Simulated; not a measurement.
# CH₅ (doublet): one geometry, many settings at distance C1–H5 along a hydrogen transfer = 1.443 Å

What do other methods and options give for CH₅ (doublet) at this geometry, and how long do they take?

The runs use an electronic-structure code, Gaussian basis; the settings change from run to run.

7 further runs of the same task are left out: 1 for a mislabelled method, 5 that didn't finish, 1 set aside as unsound or not needed.

## (1) What is computed

The geometry derives from fragments relaxed apart (PBE0/def2-TZVP) and kept rigid, so it is no stationary point. A hydrogen atom is moved between rigid fragments.

6 atoms, charge 0, spin multiplicity 2.

Atoms are counted from 1 here; the program's logs count them from 0.

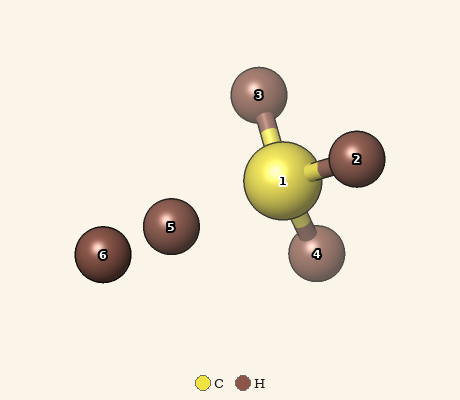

The structure; carbon yellow, hydrogen brown; atoms are numbered from 1 in the order of the file.

## (2) NEVPT4(SD)(1,5)/6-31G

The input, in.yaml:

```yaml
crystal:
  periodic: [false, false, false]
  atoms:
    - {symbol: C, position_ang: [-0.158570, 0.000000, 0.000000]}
    - {symbol: H, position_ang: [-0.521776, 1.027301, 0.000000]}
    - {symbol: H, position_ang: [-0.521776, -0.513650, 0.889668]}
    - {symbol: H, position_ang: [-0.521776, -0.513650, -0.889669]}
    - {symbol: H, position_ang: [1.284430, 0.000000, 0.000000]}
    - {symbol: H, position_ang: [2.170430, 0.000000, 0.000000]}
basis:
  gaussian: {orbitals: 6-31G}
magnetization: {spin_polarized: false, initial_magnetization: 1}
correlation: {method: fic_nevpt4_sd, electrons: outside_noble_gas, active_space: {window: {electrons: 1, orbitals: 5}}}
```

Started as:

```bash
$ dft run in.yaml --threads 1 --pin off --events-out ev --progress --plain --max-ram 2393MiB
```

Log:

```text
Functional definition: HF
  name "HF"
  cite "Fock, Z. Phys. 61, 126 (1930) doi:10.1007/BF01340294"
  parent pbe
  exchange = exact_x
  correlation = 0
287 factors; integrals over basis functions are off by at most 7.2e-4 eV
mean field evaluation 1: about -1104.9028 eV, gradient 1.3e1 eV
mean field evaluation 2: about -1104.8984 eV, gradient 1.3e1 eV
mean field evaluation 4: about -1105.4792 eV, gradient 1.5e0 eV
mean field evaluation 8: about -1105.4961 eV, gradient 7.0e-3 eV
mean field -1105.49613399 eV, -40.6262335921 hartree, gradient 2.2e-6 eV, S^2 0.750000; 0 other end points of the search recorded, 0 dependent functions left out
reference -1105.49613399 eV, -40.6262335921 hartree; 6, 5 occupied and 13, 14 virtual orbitals, 287 factors
state -1105.49613399 eV, -40.6262335921 hartree
state -1105.49613399 eV, -40.6262335921 hartree; corrected -1109.10776213 eV, -40.7589584779 hartree
WARN: 4 active orbitals are nearly empty or full. The corrections depend on them more than the energy does, and are more stable in an active space without them
Total energy: -1109.10776213 eV, -40.7589584779 hartree
```

Wall time 0.66 s (1 thread of Intel Xeon Platinum 8259CL at 2.50GHz, shared host).

From the report: 4 determinants; active occupations 1.00, 0.00, 0.00, 0.00, 0.00. The report marks this result as in doubt.

## (3) CASCI(5,4)/6-31G

in.yaml: that of step 2 with these lines changed.

```diff
@@ -12,2 +12,3 @@
 magnetization: {spin_polarized: false, initial_magnetization: 1}
-correlation: {method: fic_nevpt4_sd, electrons: outside_noble_gas, active_space: {window: {electrons: 1, orbitals: 5}}}
+correlation: {active_space: {window: {electrons: 5, orbitals: 4}, fixed_orbitals: true}}
+output: {forces: true}
```

Launched as before.

Log, shortened:

```text
Functional definition: HF
  name "HF"
  cite "Fock, Z. Phys. 61, 126 (1930) doi:10.1007/BF01340294"
  parent pbe
[...]
287 factors; integrals over basis functions are off by at most 7.2e-4 eV
[...]
mean field -1105.49613399 eV, -40.6262335921 hartree, gradient 2.2e-6 eV, S^2 0.750000; 0 other end points of the search recorded, 0 dependent functions left out
reference -1105.49613399 eV, -40.6262335921 hartree; 6, 5 occupied and 13, 14 virtual orbitals, 287 factors
state -1105.51703783 eV, -40.6270017938 hartree
[...]
Total energy: -1105.51703783 eV, -40.6270017938 hartree
Atom 0 at    -0.158570     0.000000     0.000000 Å, force    -2.582635     0.000017    -0.000000 eV/Å
Atom 1 at    -0.521776     1.027301     0.000000 Å, force     0.721882    -0.048758    -0.000000 eV/Å
Atom 2 at    -0.521776    -0.513650     0.889668 Å, force     0.721877     0.024370    -0.042215 eV/Å
Atom 3 at    -0.521776    -0.513650    -0.889669 Å, force     0.721877     0.024370     0.042215 eV/Å
Atom 4 at     1.284430     0.000000     0.000000 Å, force     1.498648    -0.000000    -0.000000 eV/Å
Atom 5 at     2.170430     0.000000     0.000000 Å, force    -1.081650    -0.000000    -0.000000 eV/Å
Dipole moment:    -0.211401    -0.000000     0.000000 e Å
```

Run time: 0.21 s. Hardware: 1 thread of Intel Xeon Platinum 8259CL at 2.50GHz, shared host.

From the report: 12 determinants; active occupations 2.00, 2.00, 1.00, 0.00.

## (4) MRCISD+Q(relaxed)(3,9)/6-31G

in.yaml: that of step 3 with these lines changed.

```diff
@@ -10,5 +10,5 @@
 basis:
-  gaussian: {orbitals: 6-31G}
+  gaussian: {orbitals: 6-31G, fitting: {mean_field: def2-universal-jkfit}}
 magnetization: {spin_polarized: false, initial_magnetization: 1}
-correlation: {active_space: {window: {electrons: 5, orbitals: 4}, fixed_orbitals: true}}
-output: {forces: true}
+correlation: {method: fic_mrcisd_q_relaxed, electrons: outside_noble_gas, active_space: {window: {electrons: 3, orbitals: 9}}}
+accuracy: high
```

Same command.

Log, shortened:

```text
Functional definition: HF
  name "HF"
  cite "Fock, Z. Phys. 61, 126 (1930) doi:10.1007/BF01340294"
  parent pbe
[...]
165 factors; integrals over basis functions are off by at most 5.3e-2 eV
[...]
mean field -1105.49602935 eV, -40.6262297466 hartree, gradient 2.1e-8 eV, S^2 0.750000; 0 other end points of the search recorded, 0 dependent functions left out
reference -1105.49602935 eV, -40.6262297466 hartree; 6, 5 occupied and 13, 14 virtual orbitals, 165 factors
state -1106.21256835 eV, -40.6525620692 hartree
contracted CI cycle   1: correlation -0.00000000 eV, -0.0000000000 hartree, residual 1.29e1 eV
contracted CI cycle   2: correlation -2.64109824 eV, -0.0970585702 hartree, residual 3.14e0 eV
contracted CI cycle   3: correlation -2.82937169 eV, -0.1039774918 hartree, residual 1.21e0 eV
contracted CI cycle   4: correlation -2.85668631 eV, -0.1049812856 hartree, residual 4.72e-1 eV
[...]
contracted CI cycle   9: correlation -2.86114719 eV, -0.1051452200 hartree, residual 5.00e-3 eV
contracted CI cycle  10: correlation -2.86114768 eV, -0.1051452378 hartree, residual 1.94e-3 eV
contracted CI cycle  11: correlation -2.86114775 eV, -0.1051452405 hartree, residual 7.79e-4 eV
contracted CI cycle  12: correlation -2.86114776 eV, -0.1051452409 hartree, residual 3.08e-4 eV
contracted CI cycle  13: correlation -2.86114776 eV, -0.1051452410 hartree, residual 1.11e-4 eV
contracted CI cycle  14: correlation -2.86114776 eV, -0.1051452410 hartree, residual 4.21e-5 eV
contracted CI cycle  15: correlation -2.86114776 eV, -0.1051452410 hartree, residual 1.55e-5 eV
contracted CI cycle  16: correlation -2.86114776 eV, -0.1051452410 hartree, residual 5.75e-6 eV
contracted CI cycle  17: correlation -2.86114776 eV, -0.1051452410 hartree, residual 2.10e-6 eV
state -1106.21256835 eV, -40.6525620692 hartree; corrected -1109.25330894 eV, -40.7643072247 hartree
Total energy: -1109.25330894 eV, -40.7643072247 hartree
```

Wall time 6 s (1 thread of Intel Xeon Platinum 8259CL at 2.50GHz, shared host); peak memory 0.34 GiB.

From the report: 232 determinants; active occupations 1.98, 1.00, 0.02, 0.00, 0.00, 0.00, 0.00, 0.00, 0.00.

## (5) All runs side by side

Where basis and cores are those of an earlier FCI/6-31G run (-1109.2417 eV), and the state is the same kind, the miss against it is given. † marks a result that the program doubts.

| level | correlated | functions | energy (eV) | from FCI (meV) | time |
| --- | --- | --- | --- | --- | --- |
| NEVPT4(SD)(1,5)/6-31G † | outside noble gas | 19 | -1109.1078 | 134.0 | 0.66 s |
| CASCI(5,4)/6-31G |  | 19 | -1105.5170 | 3724.7 | 0.21 s |
| MRCISD+Q(relaxed)(3,9)/6-31G | outside noble gas | 19 | -1109.2533 | -11.6 | 6 s |

## (6) What came out

```
quantity                              value
    runs                                  3
quickest           CASCI(5,4)/6-31G, 0.21 s
 slowest  MRCISD+Q(relaxed)(3,9)/6-31G, 6 s
```

Total energies in different bases, with other cores or another treatment of relativity can't be set against each other. MRCISD+Q(relaxed)(3,9)/6-31G took 29 times as long as CASCI(5,4)/6-31G; the jobs differ in more than the method. Among the correlated runs with a miss given, it spans -12 to +134 meV. Hartree-Fock, CASSCF and CASCI lack dynamic correlation by design.
